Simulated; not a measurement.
## Run report: ZrTi3 (charge −0.5), single-point calculation

The run: single-point calculation of ZrTi3 (P6₃/mmc, 8 atoms in the cell, total charge −0.5). Method and program: DFT r2SCAN, scalar-relativistic, plane waves, PAW, no spin polarisation.

The structure derives from a Materials Project entry. Figures and captions count atoms from 1; the log counts them from 0 in places.

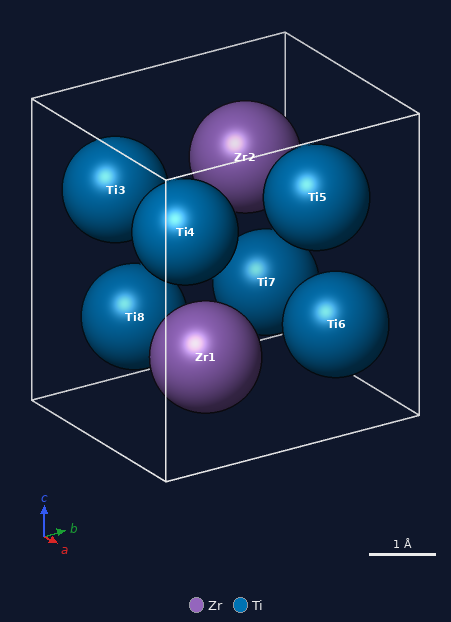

*The input geometry (spheres-only view of the cell of the calculation, seen slightly off an axis; atoms are numbered from 1 in the order of the input). An atom can appear more than once, as a periodic image.*

## Input file
```yaml
crystal:
  lattice:
    - [6.0573458042, 0.0, 0.0]
    - [-3.0286729021, 5.245815346, 0.0]
    - [0.0, 0.0, 4.75397534]
  atoms:
    - { symbol: Zr, position: [0.66666667, 0.33333333, 0.25] }
    - { symbol: Zr, position: [0.33333333, 0.66666667, 0.75] }
    - { symbol: Ti, position: [0.32074454, 0.16037227, 0.75] }
    - { symbol: Ti, position: [0.83962773, 0.16037227, 0.75] }
    - { symbol: Ti, position: [0.83962773, 0.67925546, 0.75] }
    - { symbol: Ti, position: [0.67925546, 0.83962773, 0.25] }
    - { symbol: Ti, position: [0.16037227, 0.83962773, 0.25] }
    - { symbol: Ti, position: [0.16037227, 0.32074454, 0.25] }
total_charge: -0.5
basis:
  ecutwfc: 500
  fft_grid_basis: typed
kpoints:
  mp_grid: { grid: [6, 6, 8] }
hamiltonian:
  xc: r2scan
  pseudopotentials: { kind: paw }
scf:
  occupations: { method: gaussian, width: 0.05 }
output:
  forces: true
  stress: true
  eigenvalues: true
  bader: true
  write_density: true
  volumetric_format: npy
```

Hardware: 2 threads of Arm Neoverse N1, 98 GiB of memory available, shared host.

Launched with:
```bash
dft run input.yaml --threads 2 --pin off --max-ram 4096MiB --backend cpu --events-out ev --progress --plain --runs-dir out
```

## What the program printed
```
Engine: dft, aarch64-unknown-linux-gnu
Pseudopotentials: kind: paw
Pseudopotential: Zr, paw, valence charge 12, recommended cutoff 500 eV (meta_gga), Zr.paw
Pseudopotential: Ti, paw, valence charge 12, recommended cutoff 500 eV (meta_gga), Ti.paw
Functional definition: r2SCAN
  parameter k0 = 0.174
  parameter k1 = 0.065
  parameter a1 = 4.9479
  exchange = r2scan_x(k0 = k0, k1 = k1, a1 = a1)
  correlation = r2scan_c
Crystal: 8 atoms, lattice volume = 151.061 Å³
Basis set: ecut = 500 eV, 3809 PW (Γ), exchange–correlation on 180×180×144 points (64 copies of the dense FFT grid, shifted against one another)
Bands: 58, of which v1, the nominal top of the filled ones, is band 48 counted from 1 (47 counted from 0)
Symmetry: 24 space group operations
Space group: P63/mmc (ITA 194), of the structure as read, at distance tolerance 5.3e-5 Å
k-points: 35 of 288
Non-local potential: Zr, projectors of the file, l = 0: 3, l = 1: 2, l = 2: 2, l = 3: 2
Non-local potential: Ti, projectors of the file, l = 0: 3, l = 1: 2, l = 2: 3, l = 3: 1
PAW form: soft (Blöchl's): semilocal exchange-correlation on the pseudo side does not see the compensation charge
PAW frozen core: Zr, regenerated for the run's functional (the file was generated under x = pbe(κ = 0.804, μ = 0.2195149727645171), c = pbe(β = 0.06672455060314922))
PAW frozen core: Ti, regenerated for the run's functional (the file was generated under x = pbe(κ = 0.804, μ = 0.2195149727645171), c = pbe(β = 0.06672455060314922))
PAW one-centre angular grid: Zr, 590 points (default); XC on 160 Gauss nodes
PAW one-centre angular grid: Ti, 590 points (default); XC on 160 Gauss nodes
Initial density: superposition of atomic densities (neutral atoms scaled as one to the charged cell's electrons: chi_scale 0, normalization atom), corrected by the library's trained network
Initial wavefunctions: pseudopotential atomic-orbital guess
Functional: x = r2scan, c = r2scan; τ floored in thin density (d = 2e-4 eV/Å³)
SCF iter   1: F=—  HF=-23409.337516 eV  |F-HF|=—  |Δ(HF+E_count)|=         —  Δρ=3.16e-2  dr2=1.80e0  dr2_τ=8.38e-2  ethr=1.77e-3  ⟨swp⟩=6.7  Hψ=8365  notcnv=0
preconditioner: auto → Kerker (q_TF=auto, 2.532 Å⁻¹)  [metal: Δε(μ)=0.005 eV  Ē_g=2.733 eV  σ=0.050 eV  W_gap=0.06  n_scr=44 (ndim 8)  ℏωp=17.2 eV  f_vac=0.000  D(μ)=12.61/eV (n_scr^D=148)]
SCF iter   2: F=—  HF=-23409.247023 eV  |F-HF|=—  |Δ(HF+E_count)|=   9.05e-2  Δρ=9.96e-3  dr2=2.91e-1  dr2_τ=4.20e-2  ethr=1.77e-3  ⟨swp⟩=3.9  Hψ=4385  notcnv=0  defer=109
SCF iter   3: F=—  HF=-23409.230057 eV  |F-HF|=—  |Δ(HF+E_count)|=   1.70e-2  Δρ=5.27e-3  dr2=5.26e-2  dr2_τ=2.27e-3  ethr=3.02e-4  ⟨swp⟩=2.7  Hψ=2753  notcnv=0  defer=108
SCF iter   4: F=—  HF=-23409.228743 eV  |F-HF|=—  |Δ(HF+E_count)|=   1.31e-3  Δρ=8.94e-4  dr2=7.71e-4  dr2_τ=9.27e-5  ethr=5.45e-5  ⟨swp⟩=2.1  Hψ=3556  notcnv=0  defer=108
SCF iter   5: F=—  HF=-23409.229236 eV  |F-HF|=—  |Δ(HF+E_count)|=   4.93e-4  Δρ=1.86e-4  dr2=4.70e-5  dr2_τ=1.21e-6  ethr=7.99e-7  ⟨swp⟩=2.1  Hψ=3398  notcnv=0  defer=108
SCF iter   6: F=—  HF=-23409.229202 eV  |F-HF|=—  |Δ(HF+E_count)|=   3.34e-5  Δρ=4.11e-5  dr2=4.39e-6  dr2_τ=2.49e-7  ethr=4.87e-8  ⟨swp⟩=2.0  Hψ=2748  notcnv=0  defer=108
SCF iter   7: F=—  HF=-23409.229203 eV  |F-HF|=—  |Δ(HF+E_count)|=   7.00e-8  Δρ=1.08e-5  dr2=1.53e-7  dr2_τ=8.27e-9  ethr=4.54e-9  ⟨swp⟩=2.0  Hψ=2452  notcnv=0  defer=108
SCF iter   8: F=-23409.229203 eV  HF=-23409.229203 eV  |F-HF|=1.77e-9  |Δ(HF+E_count)|=   4.83e-8  Δρ=3.17e-6  dr2=1.58e-8  dr2_τ=4.34e-10  ethr=1.04e-10  ⟨swp⟩=11.0  Hψ=7786  notcnv=0
SCF 1 converged in 8 iterations: F = -23409.229203 eV  dr2 = 1.58e-8
  greatest PAW one-centre occupation: 1.001 electrons in one spin orbital (limit 2), on the Ti atom at site 7 (counted from 0), in its partial waves of l = 1
```

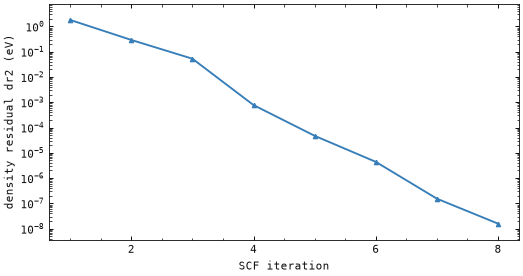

*Convergence of the self-consistent field: density residual dr2 against the SCF iteration.*

The residual falls at every step.

```
SCF converged after 8 iterations
Free energy (F): -23409.229203 eV
Harris-Foulkes:  -23409.229203 eV  (|F-HF|=1.77e-9)
Internal energy: -23409.214732 eV  (E = F + TS)
E sigma→0 (E₀):  -23409.221967 eV
Entropy (-TS):   -0.014471 eV (-1.809 meV/atom)
Fermi energy:    13.634281 eV
--- Per-component energies (eV) ---
  E_band       = -1229.677870
  E_kinetic    = 2307.148427
  E_local      = -6217.653724  (includes V_loc(G=0)·N_el)
  E_nonlocal   = 206.425449
  E_hartree    = 2431.548962
  E_xc         = -872.195646
  E_vxc        = -1223.908436  (∫ρ·V_xc dr)
  E_paw        = -12283.962401  (= ΣΔE_a)
  E_vpaw       = -1244.809912  (= ΣTr[D̂ρ^β])
  E_aug_tail   = 0.000544  (compensation charges beyond the density's cutoff)
  E_vtau       = 80.028459  (kinetic-family band-sum trace: ∫τ·v_τ [+ j·A + Jᵃ·Aᵃ] dr)
  E_ewald      = -8978.676117
  E_core_change = -1.850226  (= ΣΔE_core)
  E_smearing   = -0.014471  (= −TS)
  E_closure    = -0.000000  (closes the sum)
  E_deformation_potential = -11.190909  (in the stress; not in F)
  Σ components = -23409.229203   (vs F -23409.229203, Δ=0.00e0)
--- Forces (eV/Å), atoms counted from 1 ---
  atom   1  Zr     0.00000000    -0.00000000     0.00000000
  atom   2  Zr     0.00000000     0.00000000     0.00000000
  atom   3  Ti    -0.03368588    -0.01944855     0.00000000
  atom   4  Ti     0.03368588    -0.01944855     0.00000000
  atom   5  Ti    -0.00000000     0.03889710     0.00000000
  atom   6  Ti     0.03368588     0.01944855     0.00000000
  atom   7  Ti    -0.03368588     0.01944855     0.00000000
  atom   8  Ti     0.00000000    -0.03889710     0.00000000
  max |Σ_I F_I| component: 3.01e-17 eV/Å
--- Stress (GPa, compression-positive) ---
       -3.637522      -0.000000       0.000000
       -0.000000      -3.637522       0.000000
        0.000000       0.000000      -3.558926
  P = ⅓ Tr σ = -3.6113 GPa (-36.113 kbar)
--- Band table (eV; the first three rows and the last of 35) ---
  k-point 0: bands = ["-45.6794", "-45.6138", "-45.6138", "-45.5946", "-45.5728", "-45.5728", "-36.5479", "-36.5451", "-21.1213", "-21.0700", "-20.9569", "-20.9509", "-20.9509", "-20.9091", "-20.9091", "-20.8737", "-20.8737", "-20.7719", "-20.7302", "-20.7302", "-20.6594", "-20.6565", "-20.6565", "-20.6477", "-20.6477", "-20.6162", "-14.0049", "-13.9839", "-13.9276", "-13.9276", "-13.9054", "-13.9054", "7.0773", "10.4812", "10.8425", "10.8425", "11.0830", "11.0830", "11.3584", "11.3615", "11.4189", "11.4189", "11.7695", "12.3778", "13.0248", "13.0248", "14.0288", "14.0665", "14.0665", "14.2007", "14.2007", "14.3758", "14.3766", "14.3766", "14.6166", "14.6676", "14.8970", "14.8970"]
  k-point 1: bands = ["-45.6761", "-45.6123", "-45.6123", "-45.5978", "-45.5743", "-45.5743", "-36.5478", "-36.5453", "-21.1104", "-21.0703", "-20.9867", "-20.9867", "-20.9547", "-20.8947", "-20.8947", "-20.8628", "-20.8628", "-20.7660", "-20.7226", "-20.7226", "-20.6724", "-20.6569", "-20.6569", "-20.6444", "-20.6444", "-20.6222", "-14.0052", "-13.9863", "-13.9262", "-13.9262", "-13.9056", "-13.9056", "7.2179", "10.4354", "10.6525", "10.6525", "11.0931", "11.0931", "11.2178", "11.4032", "11.7464", "11.7464", "12.0380", "12.3076", "12.7410", "12.7410", "14.1133", "14.1543", "14.2897", "14.2897", "14.3129", "14.3129", "14.4070", "14.4070", "14.5309", "14.7930", "14.8021", "14.8021"]
  k-point 2: bands = ["-45.6670", "-45.6078", "-45.6078", "-45.6070", "-45.5788", "-45.5788", "-36.5477", "-36.5457", "-21.0866", "-21.0705", "-21.0199", "-21.0199", "-20.9412", "-20.9397", "-20.9397", "-20.8002", "-20.8002", "-20.7493", "-20.7113", "-20.7113", "-20.7101", "-20.6576", "-20.6576", "-20.6395", "-20.6395", "-20.6392", "-14.0059", "-13.9922", "-13.9225", "-13.9225", "-13.9065", "-13.9065", "7.6255", "10.2384", "10.4697", "10.4697", "11.0493", "11.0493", "11.0657", "11.4479", "12.2481", "12.2875", "12.2875", "12.4289", "12.4289", "12.4918", "13.7634", "14.2090", "14.2090", "14.2947", "14.3622", "14.5462", "14.5462", "14.6085", "14.6085", "14.6417", "14.6469", "14.6469"]
  k-point 34: bands = ["-45.6243", "-45.6243", "-45.6060", "-45.6060", "-45.5933", "-45.5933", "-36.5474", "-36.5474", "-20.9957", "-20.9957", "-20.9938", "-20.9938", "-20.9921", "-20.9921", "-20.8015", "-20.8015", "-20.7885", "-20.7885", "-20.7315", "-20.7315", "-20.7037", "-20.7037", "-20.6874", "-20.6874", "-20.6670", "-20.6670", "-14.0074", "-14.0074", "-13.9278", "-13.9278", "-13.9231", "-13.9231", "10.3403", "10.3403", "10.5503", "10.5503", "10.7355", "10.7355", "12.1246", "12.1246", "12.4260", "12.4260", "12.8214", "12.8214", "12.9428", "12.9428", "12.9579", "12.9579", "13.2004", "13.2004", "13.6329", "13.6329", "13.8095", "13.8095", "14.0286", "14.0286", "15.1445", "15.1445"]
--- Bader charges: 8 sites ---
  site symbol  charge [e]  shift [e] shared [e]
     0     Zr      0.1030     0.0000     0.0806
     1     Zr      0.1030     0.0000     0.0806
     2     Ti     -0.1042     0.0000    -0.1101
     3     Ti     -0.1045     0.0000    -0.1104
     4     Ti     -0.1043     0.0000    -0.1102
     5     Ti     -0.1042     0.0000    -0.1101
     6     Ti     -0.1045     0.0000    -0.1104
     7     Ti     -0.1043     0.0000    -0.1102
  maxima off the nuclei: 2, with 0.0800 electrons
  on the straight line to a nucleus their density falls by 8.5e-5 of itself; PAW files or a low cutoff
  can make one that falls by little (a run on other files and one at a higher cutoff tell): if they did, read the shared
  charge, to which what the maxima have on the atom's side is counted
  estimated error of the sums over rays = 1.1e-3 e
```

## Summary

| quantity | value |
| --- | --- |
| outcome | converged |
| space group (tolerance 0.01 Å) | P6₃/mmc (194) |
| electrons treated | 96.500 |
| free energy | −23409.2292 eV |
| Fermi energy | 13.634 eV |
| gap on the k-point mesh | none (metallic) |
| pressure | −3.61 GPa |
| largest force (length of the vector) | 0.039 eV/Å |
| wall time | 3 min (CPU time 6 min) |
| peak memory | 0.89 GiB |

## Notes

The cell is charged and computed with a neutralising background, so its energy and pressure depend on the cell and aren't those of a real crystal.
